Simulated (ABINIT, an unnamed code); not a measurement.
## TaS2 (P6_3/mmc): zone-centre phonons

Which modes does TaS2 (P6_3/mmc) have at the zone centre?

Program: ABINIT 10.8.3. Level of theory: DFT LDA, scalar-relativistic, plane waves, PseudoDojo norm-conserving pseudopotentials. Results are calculated unless marked as measured.

### 1. Set-up

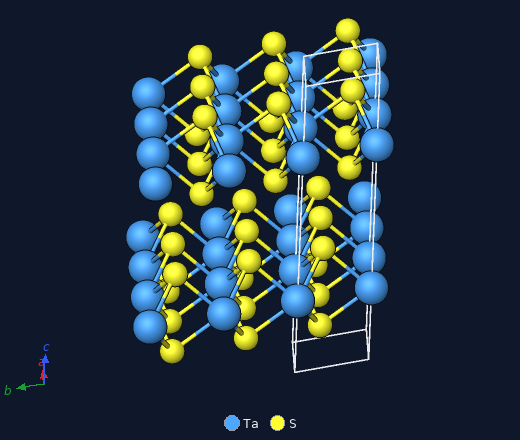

The cell as given, from a free direction (tantalum blue, sulfur yellow). 3×3×1 cells are drawn. Bonds to atoms that aren't drawn are left out. Some periodic images of atoms are drawn too.

Coordinates:

```xyz
6
Lattice="3.2679 0.0000 0.0000 -1.6339 2.8301 0.0000 0.0000 0.0000 11.4905" Properties=species:S:1:pos:R:3 pbc="T T T"
Ta    0.0000    0.0000    2.8726
Ta    0.0000    0.0000    8.6179
S     0.0000    1.8867    1.3255
S     1.6339    0.9434    7.0707
S     0.0000    1.8867    4.4198
S     1.6339    0.9434   10.1650
```

### 2. Relaxation

The harmonic expansion needs vanishing forces, and a free crystal bears no stress, so cell and atoms are brought to rest. Stress is more sensitive to the basis than forces are: the last 3 Ha under the cutoff are smoothed with ecutsm, and the cutoff is raised above that of the later runs.

The starting cell comes from a relaxation made beforehand in the unnamed code (LDA, PseudoDojo NC).

relax.abi

```
# relaxation
ionmov 2
optcell 2
dilatmx 1.08
ntime 40
tolmxf 1.0d-05
tolvrs 1.0d-14
prtwf 0
prtden 0
chksymtnons 0

# basis, mesh and filling
ecut 32.0
ecutsm 3.0
ngkpt 9 9 2
nshiftk 1
shiftk 0.0 0.0 0.0
istwfk *1
occopt 7
tsmear 0.01
nband 35
nstep 100
diemac 1000000.0
prtebands 0
prtgsr 0
useylm 1

# cell and atoms
acell 6.175433791 6.175433791 21.71387693
rprim 
    1.0 0.0 0.0
    -0.5 0.8660254038 0.0
    0.0 0.0 1.0
ntypat 2
znucl 73 16
natom 6
typat 1 1 2 2 2 2
xred 
    0.0 0.0 0.25
    0.0 0.0 0.75
    1/3 2/3 0.1153539933
    2/3 1/3 0.6153539933
    1/3 2/3 0.3846460067
    2/3 1/3 0.8846460067
pp_dirpath "./pseudo"
pseudos "Ta.upf, S.upf"
```

Launch:

```bash
$ OMP_NUM_THREADS=1 mpirun -n 4 abinit relax.abi > relax.log
```

Numbers of over 12 decimals in the logs are rounded to 6 here.

relax.abo, the main output file:

```text
[banners, grids, parts of the stress and lines that vanish by symmetry left out]
- input  file    -> relax.abi
- output file    -> relax.abo
- root for input  files -> relaxi
[...]
Symmetries : space group P6_3/m m c (#194); Bravais hP (primitive hexag.)
[...]
mpw =        7896          nfft =      155520          nkpt =          24
[...]
== DATASET  1 ==================================================================
[...]
cutoff_energies: {ecut:  32.0, pawecutdg:  -1.0, }
[...]
ETOT  1  -174.66898288874    -1.747E+02 7.393E-02 2.742E+02
 ETOT  2  -174.70895004559    -3.997E-02 2.970E-02 1.165E+03
 ETOT  3  -174.81378320421    -1.048E-01 9.106E-03 1.171E+01
 ETOT  4  -174.81476498328    -9.818E-04 3.734E-03 1.596E+00
 ETOT  5  -174.81484621189    -8.123E-05 1.979E-03 8.122E-03
[...]
At SCF step   12       vres2   =  1.16E-15 < tolvrs=  1.00E-14 =>converged.
[...]
sigma(1 1)= -4.18657231E-06  sigma(3 2)=  0.00000000E+00
  sigma(2 2)= -4.18657258E-06  sigma(3 1)=  0.00000000E+00
  sigma(3 3)= -7.09287298E-06  sigma(2 1)=  0.00000000E+00
[...]
convergence: {deltae:  2.842E-13, res2:  1.159E-15, residm:  1.766E-04, diffor: null, }
etotal    :  -1.74814847E+02
[...]
ETOT  1  -174.81475552514    -1.748E+02 8.634E-05 1.461E+00
[...]
At SCF step   11       vres2   =  2.94E-17 < tolvrs=  1.00E-14 =>converged.
[...]
sigma(1 1)= -1.99853240E-06  sigma(3 2)=  0.00000000E+00
  sigma(2 2)= -1.99853267E-06  sigma(3 1)=  0.00000000E+00
  sigma(3 3)= -4.37423244E-06  sigma(2 1)=  0.00000000E+00
[...]
convergence: {deltae: -2.274E-12, res2:  2.940E-17, residm:  2.740E-06, diffor: null, }
etotal    :  -1.74814848E+02
[...]
ETOT  1  -174.81465380829    -1.748E+02 2.877E-06 3.055E+00
[...]
At SCF step   11       vres2   =  7.57E-17 < tolvrs=  1.00E-14 =>converged.
[...]
sigma(1 1)=  9.33843579E-07  sigma(3 2)=  0.00000000E+00
  sigma(2 2)=  9.33843308E-07  sigma(3 1)=  0.00000000E+00
  sigma(3 3)= -9.16778454E-07  sigma(2 1)=  0.00000000E+00
[...]
convergence: {deltae: -3.610E-12, res2:  7.574E-17, residm:  3.784E-07, diffor: null, }
etotal    :  -1.74814849E+02
[...]
ETOT  1  -174.81479756437    -1.748E+02 4.168E-07 7.982E-01
[...]
At SCF step   11       vres2   =  8.47E-17 < tolvrs=  1.00E-14 =>converged.
[...]
sigma(1 1)=  2.14627233E-06  sigma(3 2)=  0.00000000E+00
  sigma(2 2)=  2.14627206E-06  sigma(3 1)=  0.00000000E+00
  sigma(3 3)=  3.36879995E-07  sigma(2 1)=  0.00000000E+00
[...]
convergence: {deltae: -3.666E-12, res2:  8.472E-17, residm:  4.163E-08, diffor: null, }
etotal    :  -1.74814850E+02
[...]
ETOT  1  -174.81446243843    -1.748E+02 2.695E-07 5.731E+00
[...]
sigma(1 1)=  4.58261907E-06  sigma(3 2)=  0.00000000E+00
  sigma(2 2)=  4.58261880E-06  sigma(3 1)=  0.00000000E+00
[...]
convergence: {deltae: -2.416E-12, res2:  1.794E-15, residm:  8.519E-09, diffor: null, }
etotal    :  -1.74814853E+02
[...]
ETOT  1  -174.81470999522    -1.748E+02 2.180E-07 1.936E+00
[...]
convergence: {deltae:  3.695E-13, res2:  5.812E-16, residm:  9.093E-10, diffor: null, }
etotal    :  -1.74814855E+02
[...]
ETOT  1  -174.81484979720    -1.748E+02 6.312E-08 4.509E-02
[...]
convergence: {deltae: -2.814E-12, res2:  6.445E-15, residm:  1.025E-10, diffor: null, }
etotal    :  -1.74814857E+02
[...]
ETOT  1  -174.81482521228    -1.748E+02 2.825E-05 5.359E-01
[...]
convergence: {deltae: -5.826E-12, res2:  9.549E-16, residm:  5.174E-11, diffor: null, }
etotal    :  -1.74814857E+02
[...]
ETOT  1  -174.81484095063    -1.748E+02 4.685E-08 2.673E-01
[...]
convergence: {deltae: -2.245E-12, res2:  1.964E-16, residm:  9.494E-12, diffor: null, }
etotal    :  -1.74814858E+02
[...]
ETOT  1  -174.81485458089    -1.748E+02 2.550E-09 4.911E-02
[...]
convergence: {deltae: -3.524E-12, res2:  7.285E-17, residm:  1.856E-12, diffor: null, }
etotal    :  -1.74814858E+02
[...]
ETOT  1  -174.81485735458    -1.748E+02 1.507E-09 3.614E-03
[...]
At SCF step    9       vres2   =  3.87E-15 < tolvrs=  1.00E-14 =>converged.
[...]
sigma(2 2)= -1.60441416E-07  sigma(3 1)=  0.00000000E+00
  sigma(3 3)= -2.20168388E-07  sigma(2 1)=  0.00000000E+00
[...]
convergence: {deltae:  4.832E-13, res2:  3.869E-15, residm:  5.753E-13, diffor: null, }
etotal    :  -1.74814858E+02
[...]
ETOT  1  -174.81485708647    -1.748E+02 5.272E-10 8.265E-03
[...]
ETOT  8  -174.81485762994     3.382E-12 4.782E-13 1.821E-13
 ETOT  9  -174.81485762994    -3.354E-12 6.449E-13 3.791E-15
 At SCF step    9       vres2   =  3.79E-15 < tolvrs=  1.00E-14 =>converged.
[...]
sigma(1 1)= -3.29542736E-08  sigma(3 2)=  0.00000000E+00
  sigma(2 2)= -3.29545434E-08  sigma(3 1)=  0.00000000E+00
  sigma(3 3)= -1.46657396E-08  sigma(2 1)=  0.00000000E+00
[...]
convergence: {deltae: -3.354E-12, res2:  3.791E-15, residm:  6.449E-13, diffor: null, }
etotal    :  -1.74814858E+02
[...]
At Broyd/MD step  12, gradients are converged :
[...]
sigma(1 1)= -3.29542736E-08  sigma(3 2)=  0.00000000E+00
  sigma(2 2)= -3.29545434E-08  sigma(3 1)=  0.00000000E+00
  sigma(3 3)= -1.46657396E-08  sigma(2 1)=  0.00000000E+00
[...]
- sigma(1 1)= -9.69548203E-04  sigma(3 2)=  0.00000000E+00
- sigma(2 2)= -9.69556140E-04  sigma(3 1)=  0.00000000E+00
- sigma(3 3)= -4.31480956E-04  sigma(2 1)=  0.00000000E+00
[...]
fcart      1.4530310450E-29 -2.5167235948E-29 -0.0000000000E+00
           strten     -3.2954273609E-08 -3.2954543368E-08 -1.4665739608E-08
================================================================================

[key lines of the parts left out:]
pressure_GPa:   7.9020E-04
Total energy (etotal) [Ha]= -1.74814857629944E+02
```

Run time: 14 min. Hardware: 4 MPI ranks of Arm Neoverse V2, shared host; 55 min of CPU time.

The steps of the relaxation:

```
step  energy less that of the first step (eV)  largest force (eV/Å)  volume (Å³)
   1                                   0.0000                0.0011       106.27
   2                                   0.0000                0.0089       106.32
   3                                  -0.0001                0.0181       106.40
   4                                  -0.0001                0.0204       106.44
   5                                  -0.0002                0.0205       106.60
   6                                  -0.0002                0.0127       106.72
   7                                  -0.0003                0.0013       106.77
   8                                  -0.0003                0.0034       106.76
   9                                  -0.0003                0.0038       106.74
  10                                  -0.0003                0.0022       106.73
  11                                  -0.0003                0.0005       106.73
  12                                  -0.0003                0.0000       106.74
```

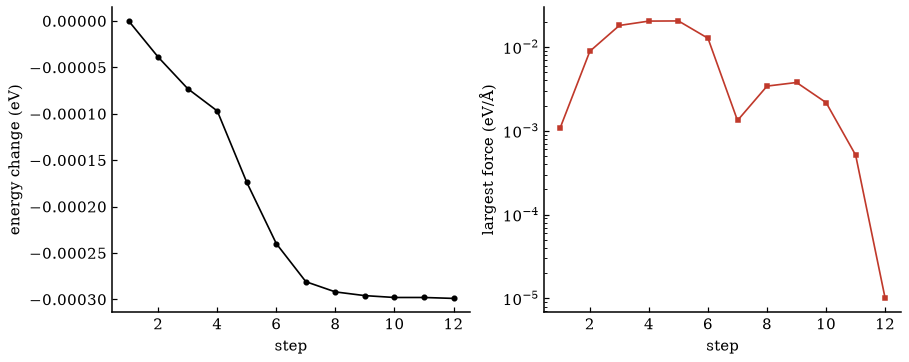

Energy and largest force along the relaxation.

```
conventional cell, symmetrised  before   after  change
                         a (Å)   3.268   3.269  +0.0 %
                         b (Å)   3.268   3.269  +0.0 %
                         c (Å)  11.490  11.535  +0.4 %
              volume (Å³/atom)   17.71   17.79  +0.4 %
```

The relaxed structure:

```xyz
6
Lattice="3.2688 0.0000 0.0000 -1.6344 2.8308 0.0000 0.0000 0.0000 11.5350" Properties=species:S:1:pos:R:3 pbc="T T T"
Ta    0.0000    0.0000    2.8838
Ta    0.0000    0.0000    8.6513
S     0.0000    1.8872    1.3363
S     1.6344    0.9436    7.1038
S     0.0000    1.8872    4.4312
S     1.6344    0.9436   10.1987
```

This step gave:

```
volume per atom   : 17.79 Å³
pressure          : 7.90e-4 GPa
gap on the k-mesh : 0 eV
```

The volume changes by +0.4 % from the cell with which this run began.

### 3. Self-consistent run for the response

The response is built on these wavefunctions, so the potential is converged far more tightly than an energy would need. Occupations are smeared.

gs.abi

```
# ground state
tolvrs 1.0d-16
prtden 1
prtwf 1

# basis, mesh and filling
ecut 25.0
ngkpt 9 9 2
nshiftk 1
shiftk 0.0 0.0 0.0
istwfk *1
occopt 7
tsmear 0.01
nband 35
nstep 100
diemac 1000000.0
prtebands 0
prtgsr 0
useylm 1

# cell and atoms
acell 6.177076607 6.177076607 21.7980683
rprim 
    1.0 0.0 0.0
    -0.5 0.8660254038 0.0
    0.0 0.0 1.0
ntypat 2
znucl 73 16
natom 6
typat 1 1 2 2 2 2
xred 
    0.0 0.0 0.25
    0.0 0.0 0.75
    1/3 2/3 0.1158474573
    2/3 1/3 0.6158474573
    1/3 2/3 0.3841525427
    2/3 1/3 0.8841525427
pp_dirpath "./pseudo"
pseudos "Ta.upf, S.upf"
```

Launch:

```bash
$ OMP_NUM_THREADS=1 mpirun -n 4 abinit gs.abi > gs.log
```

gs.abo, the main output file:

```text
[banners, grids, parts of the stress and lines that vanish by symmetry left out]
- input  file    -> gs.abi
- output file    -> gs.abo
- root for input  files -> gsi
[...]
Symmetries : space group P6_3/m m c (#194); Bravais hP (primitive hexag.)
[...]
mpw =        4325          nfft =       90000          nkpt =          24
[...]
== DATASET  1 ==================================================================
[...]
cutoff_energies: {ecut:  25.0, pawecutdg:  -1.0, }
[...]
ETOT  1  -174.66927580553    -1.747E+02 7.095E-02 1.610E+02
 ETOT  2  -174.71105761371    -4.178E-02 2.454E-02 6.493E+02
 ETOT  3  -174.81314049404    -1.021E-01 8.758E-03 8.979E+00
 ETOT  4  -174.81439772820    -1.257E-03 5.461E-03 8.581E-01
 ETOT  5  -174.81447200571    -7.428E-05 2.437E-03 8.220E-03
[...]
ETOT 12  -174.81447268757    -1.847E-12 6.779E-04 4.575E-16
 ETOT 13  -174.81447268757    -4.263E-13 5.045E-04 8.887E-17
 At SCF step   13       vres2   =  8.89E-17 < tolvrs=  1.00E-16 =>converged.
[...]
sigma(1 1)=  6.86946267E-06  sigma(3 2)=  0.00000000E+00
  sigma(2 2)=  6.86946240E-06  sigma(3 1)=  0.00000000E+00
  sigma(3 3)=  7.05638017E-06  sigma(2 1)=  0.00000000E+00
[...]
convergence: {deltae: -4.263E-13, res2:  8.887E-17, residm:  5.045E-04, diffor: null, }
etotal    :  -1.74814473E+02
[...]
sigma(1 1)=  6.86946267E-06  sigma(3 2)=  0.00000000E+00
  sigma(2 2)=  6.86946240E-06  sigma(3 1)=  0.00000000E+00
  sigma(3 3)=  7.05638017E-06  sigma(2 1)=  0.00000000E+00
[...]
- sigma(1 1)=  2.02106569E-01  sigma(3 2)=  0.00000000E+00
- sigma(2 2)=  2.02106561E-01  sigma(3 1)=  0.00000000E+00
- sigma(3 3)=  2.07605872E-01  sigma(2 1)=  0.00000000E+00
[...]
fcart      2.9060620900E-29  1.6778157299E-29  2.8234431575E-22
           strten      6.8694626689E-06  6.8694623989E-06  7.0563801663E-06
================================================================================

[key lines of the parts left out:]
pressure_GPa:  -2.0394E-01
```

Run time: 53 s. Hardware: 4 MPI ranks.

Read from the output:

```
pressure : -0.2039 GPa
```

The cell stands at -0.20 GPa: the relaxation ran with a smoothed and higher cutoff, and the difference is a stress of the finite basis.

(Part 1 of 4 ends here.)

[Host names and launcher messages were left out of these logs when they were recorded.]

[Logs are printed without paths, hosts, clocks, repeated set-up lines and the standing remarks that a program may print on its own settings, such as how far it seeks lower states.]

[Hosts, paths, dates, database ids (printed as entryN), source tags and the programs' standing remarks are cut or masked in the printed files.]
